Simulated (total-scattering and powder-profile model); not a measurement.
# How small crystallites broaden the lines of Sr₃Fe₂Br₂O₅

Sr₃Fe₂Br₂O₅, tetragonal, space group I4/mmm (No. 139), a = 3.955 Å and c = 25.415 Å. The lines were simulated for Cu Kα₁ and Kα₂ radiation with everything equal but the crystallites: large ones, ones of 100 nm and 50 nm, and ones with a microstrain of 0.4 %. The left panel shows the shape that the simulation gives one line, without its neighbours; the right one shows the widths of all lines. All widths are those of the Kα₁ line alone; the Kα₂ line beside it widens the peak that is measured.

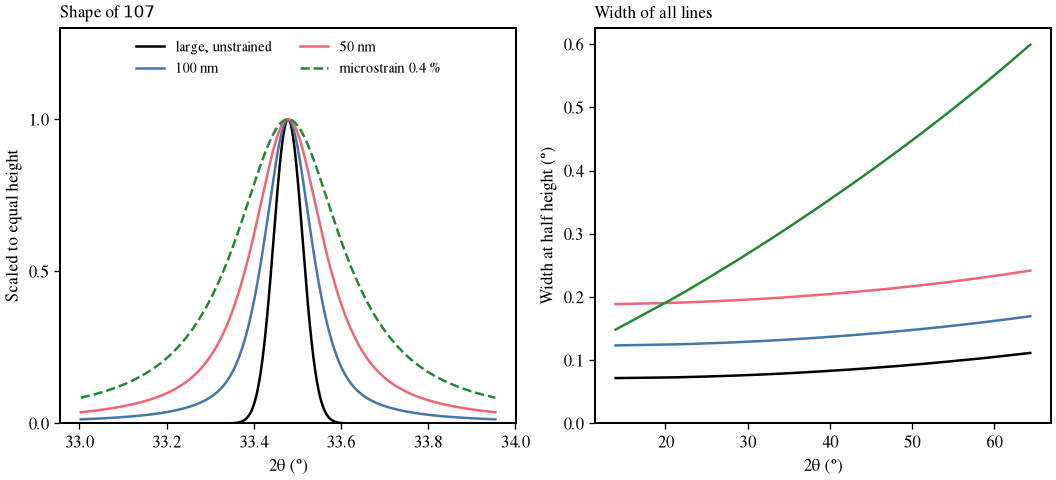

(107) at 33.5° is 0.078° wide for large, unstrained crystallites, which is the instrument's share, and 0.198° for crystallites of 50 nm. Scherrer's formula D = 0.9λ/(β cos θ), with the difference of 0.120° as β, gives 69 nm against the 50 nm put in; the two widths don't simply add, since the instrument's part is Gaussian and that of the size Lorentzian. Microstrain, a spread of the lattice constants, broadens lines by 4ε tan θ and so acts most at high angles (0.148° to 0.599° wide over this range at 0.4 %), while the size broadens them by 1/cos θ, nearly evenly at low angles. That difference tells the two apart.
